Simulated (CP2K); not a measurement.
# CH2Cl2 (dichloromethane): PBE/TZV2P-MOLOPT-PBE-GTH (core potential)

Aim: the energy change on altering one bond length of CH2Cl2 (dichloromethane) at PBE/TZV2P-MOLOPT-PBE-GTH (core potential), from 2 runs. 

The results are computed with CP2K 2026.2.

2 further runs of the same task are left out: 1 that didn't finish, 1 set aside as unsound or not needed.

**Measured values to compare with.**

From NIST CCCBDB, for the gas: dipole moment 1.6 D.

The results are compared with them further down.

## (1) The system as given

The species is CH2Cl2 (5 atoms), meant as a singlet with charge 0. As SMILES, `ClCCl`. The shape is that of a PBE0-D4/def2-TZVP optimisation.

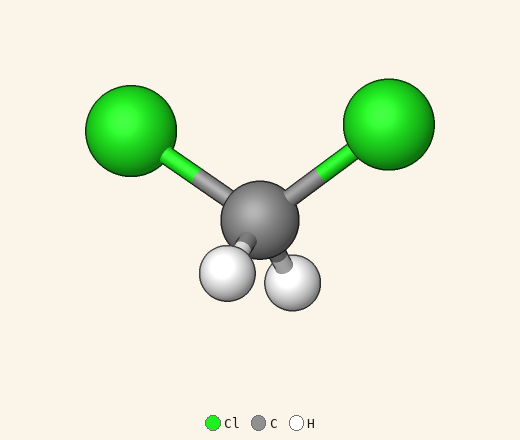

Viewed from a chosen angle; chlorine green, carbon grey, hydrogen white.

## (2) The energy at PBE/TZV2P-MOLOPT-PBE-GTH (core potential)

The input, job.inp:

```
&GLOBAL
  PROJECT job
  RUN_TYPE ENERGY
  PRINT_LEVEL MEDIUM
&END GLOBAL
&FORCE_EVAL
  METHOD QUICKSTEP
  &DFT
    BASIS_SET_FILE_NAME BASIS_MOLOPT_UZH
    POTENTIAL_FILE_NAME POTENTIAL_UZH
    &QS
      METHOD GPW
      EPS_DEFAULT 1.0E-10
    &END QS
    &MGRID
      CUTOFF 400
      REL_CUTOFF 50
      NGRIDS 4
    &END MGRID
    &POISSON
      PERIODIC NONE
      POISSON_SOLVER MULTIPOLE
    &END POISSON
    &SCF
      SCF_GUESS ATOMIC
      EPS_SCF 1.0E-06
      MAX_SCF 40
      &OT
        MINIMIZER DIIS
        PRECONDITIONER FULL_SINGLE_INVERSE
      &END OT
      &OUTER_SCF
        EPS_SCF 1.0E-06
        MAX_SCF 5
      &END OUTER_SCF
    &END SCF
    &XC
      &XC_FUNCTIONAL PBE
      &END XC_FUNCTIONAL
    &END XC
    &PRINT
      &MOMENTS
        PERIODIC F
        REFERENCE COM
        MAX_MOMENT 1
      &END MOMENTS
      &MO_CUBES
        NLUMO 5
        NHOMO -1
        WRITE_CUBE F
      &END MO_CUBES
      &HIRSHFELD OFF
      &END HIRSHFELD
    &END PRINT
  &END DFT
  &SUBSYS
    &CELL
      ABC 9.2 9.3 9
      PERIODIC NONE
    &END CELL
    &COORD
      UNIT bohr
      Cl     3.0816709    -0.6399935     0.5014577
      C     -0.1910324    -0.1562237     0.1188449
      Cl    -0.8961459     2.4272587    -1.8609267
      H     -0.9921251    -1.8456955    -0.7258249
      H     -1.0023296     0.2146729     1.9664679
    &END COORD
    &TOPOLOGY
      &CENTER_COORDINATES
      &END CENTER_COORDINATES
    &END TOPOLOGY
    &KIND Cl
      BASIS_SET TZV2P-MOLOPT-PBE-GTH-q7
      POTENTIAL GTH-PBE-q7
    &END KIND
    &KIND C
      BASIS_SET TZV2P-MOLOPT-PBE-GTH-q4
      POTENTIAL GTH-PBE-q4
    &END KIND
    &KIND H
      BASIS_SET TZV2P-MOLOPT-PBE-GTH-q1
      POTENTIAL GTH-PBE-q1
    &END KIND
  &END SUBSYS
&END FORCE_EVAL
```

Launch:

```sh
OMP_NUM_THREADS=1 cp2k.psmp job.inp > job.out
```

The log of the run, shortened:

```text
CP2K| version string:                                       CP2K version 2026.2
[...]
 GLOBAL| Method name                                                        CP2K
[...]
 GLOBAL| Run type                                                         ENERGY
[...]
 DFT| Spin restricted Kohn-Sham (RKS) calculation                            RKS
 DFT| Multiplicity                                                             1
[...]
 DFT| Charge                                                                   0
[...]
 FUNCTIONAL| PBE:
 QS| Method:                                                                 GPW
[...]
 QS| Density cutoff [a.u.]:                                                200.0
[...]
 QS| Relative density cutoff [a.u.]:                                        25.0
[...]
                             - Atoms:                                          5
[...]
                             - Spherical basis functions:                    115
[...]
 Number of electrons:                                                         20
[...]
     1 OT DIIS     0.80E-01    0.8     0.12052037       -35.5270721198 -3.55E+01
[...]
    24 OT DIIS     0.80E-01    0.8     0.00000061       -36.8373291079 -1.64E-10
  *** SCF run converged in    24 steps ***
[...]
  Overlap energy of the core charge distribution:               0.00000072798044
  Self energy of the core charge distribution:                -83.54767575333653
  Core Hamiltonian energy:                                     20.58447091520500
  Hartree energy:                                              34.38346290525010
  Exchange-correlation energy:                                 -8.25758790303642
  Total energy:                                               -36.83732910793742
[...]
                     Mulliken Population Analysis
 #  Atom  Element  Kind  Atomic population                           Net charge
       1     Cl       1          7.260166                             -0.260166
       2     C        2          3.672183                              0.327817
       3     Cl       1          7.261436                             -0.261436
       4     H        3          0.903238                              0.096762
       5     H        3          0.902977                              0.097023
 # Total charge                             20.000000                 -0.000000
[...]
  Dipole moment [Debye]
    X= -0.1099364E+01 Y= -0.9066084E+00 Z=  0.6942346E+00  Total=      1.5850872
[...]
 HOMO - LUMO gap [eV] :    6.085559
 ENERGY| Total FORCE_EVAL ( QS ) energy [hartree]            -36.837329107937421
[...]
```

Run time: 22 s. Hardware: 1 thread of Arm Neoverse V2, shared host; peak memory 0.72 GiB.

## (3) The distorted shape, same level

The input, qs.inp:

```
&GLOBAL
  PROJECT_NAME qs
  RUN_TYPE ENERGY
  PRINT_LEVEL MEDIUM
&END GLOBAL

&FORCE_EVAL
  METHOD QS
  &DFT
    BASIS_SET_FILE_NAME BASIS_MOLOPT_UZH
    POTENTIAL_FILE_NAME POTENTIAL_UZH
    CHARGE 0
    MULTIPLICITY 1
    &QS
      METHOD GPW
      EPS_DEFAULT 1.0E-10
    &END QS
    &MGRID
      CUTOFF 400
      REL_CUTOFF 50
      NGRIDS 4
    &END MGRID
    # cluster boundary conditions
    &POISSON
      PERIODIC NONE
      POISSON_SOLVER MULTIPOLE
    &END POISSON
    # self-consistent field
    &SCF
      SCF_GUESS ATOMIC
      EPS_SCF 1.0E-06
      MAX_SCF 40
      &OT ON
        MINIMIZER CG
        PRECONDITIONER FULL_SINGLE_INVERSE
      &END OT
      &OUTER_SCF
        EPS_SCF 1.0E-06
        MAX_SCF 10
      &END OUTER_SCF
    &END SCF
    # functional
    &XC
      &XC_FUNCTIONAL PBE
      &END XC_FUNCTIONAL
    &END XC
    # extra output
    &PRINT
      &MOMENTS
        PERIODIC F
        REFERENCE COM
        MAX_MOMENT 1
      &END MOMENTS
      &MO_CUBES
        NLUMO 3
        NHOMO -1
        WRITE_CUBE F
      &END MO_CUBES
      &HIRSHFELD OFF
      &END HIRSHFELD
    &END PRINT
  &END DFT
  # structure
  &SUBSYS
    # box in angstrom
    &CELL
      ABC [angstrom] 9.3 9.9 9.5
      PERIODIC NONE
    &END CELL
    &COORD
      Cl     5.795768     4.115674     5.249348
      C      4.063928     4.371674     5.046878
      Cl     3.504233     6.422356     3.475402
      H      3.640008     3.477644     4.599898
      H      3.634608     4.567944     6.024598
    &END COORD
    &KIND Cl
      BASIS_SET TZV2P-MOLOPT-PBE-GTH-q7
      POTENTIAL GTH-PBE-q7
    &END KIND
    &KIND C
      BASIS_SET TZV2P-MOLOPT-PBE-GTH-q4
      POTENTIAL GTH-PBE-q4
    &END KIND
    &KIND H
      BASIS_SET TZV2P-MOLOPT-PBE-GTH-q1
      POTENTIAL GTH-PBE-q1
    &END KIND
  &END SUBSYS
&END FORCE_EVAL
```

Launch:

```sh
OMP_NUM_THREADS=1 cp2k.psmp qs.inp > qs.out
```

The log of the run, shortened:

```text
CP2K| version string:                                       CP2K version 2026.2
[...]
 GLOBAL| Method name                                                        CP2K
[...]
 GLOBAL| Run type                                                         ENERGY
[...]
 DFT| Spin restricted Kohn-Sham (RKS) calculation                            RKS
 DFT| Multiplicity                                                             1
[...]
 DFT| Charge                                                                   0
[...]
 FUNCTIONAL| PBE:
 QS| Method:                                                                 GPW
[...]
 QS| Density cutoff [a.u.]:                                                200.0
[...]
 QS| Relative density cutoff [a.u.]:                                        25.0
[...]
                             - Atoms:                                          5
[...]
                             - Spherical basis functions:                    115
[...]
 Number of electrons:                                                         20
[...]
     1 OT CG       0.80E-01    0.8     0.09623403       -35.7421735171 -3.57E+01
[...]
    27 OT CG       0.15E+00    0.8     0.00000073       -36.7599804112 -1.01E-10
  *** SCF run converged in    27 steps ***
[...]
  Overlap energy of the core charge distribution:               0.00000072478551
  Self energy of the core charge distribution:                -83.54767575333653
  Core Hamiltonian energy:                                     20.19745955644683
  Hartree energy:                                              34.68591411538669
  Exchange-correlation energy:                                 -8.09567905449709
  Total energy:                                               -36.75998041121460
[...]
  Dipole moment [Debye]
    X=  0.4474950E+00 Y= -0.3105890E+01 Z=  0.2384208E+01  Total=      3.9409712
[...]
 HOMO - LUMO gap [eV] :    1.502332
 ENERGY| Total FORCE_EVAL ( QS ) energy [hartree]            -36.759980411214599
[...]
```

Wall time 38 s (1 thread of Arm Neoverse V2, shared host); peak memory 0.73 GiB.

## (4) Summary of results

At PBE/TZV2P-MOLOPT-PBE-GTH (core potential):

| quantity | value |
| --- | --- |
| first shape: total energy | -36.83733 Eh |
| first shape: dipole moment | 1.59 D |
| first shape: HOMO energy | -7.22 eV |
| first shape: LUMO energy | -1.14 eV |
| first shape: HOMO–LUMO gap | 6.09 eV |
| distorted shape: total energy | -36.75998 Eh |
| distorted shape: dipole moment | 3.94 D |
| distorted shape: HOMO energy | -6.72 eV |
| distorted shape: LUMO energy | -5.21 eV |
| distorted shape: HOMO–LUMO gap | 1.50 eV |
| energy change with the C2–Cl3 bond stretched from 1.762 to 2.643 Å | 2.105 eV |

What this shows: One bond (distorted shape) is far stretched, which a spin-restricted single reference describes badly; a broken-symmetry solution may lie lower. With the C2–Cl3 bond stretched from 1.762 to 2.643 Å the energy rises by 2.10 eV (203 kJ/mol). The first shape isn't relaxed at this level, so the change isn't measured from a minimum. A restricted reference can't describe the breaking bond well at this length. The measured dipole moment is 1.60 D (NIST CCCBDB); the computed value is 0.01 D (0.9 %) too low.
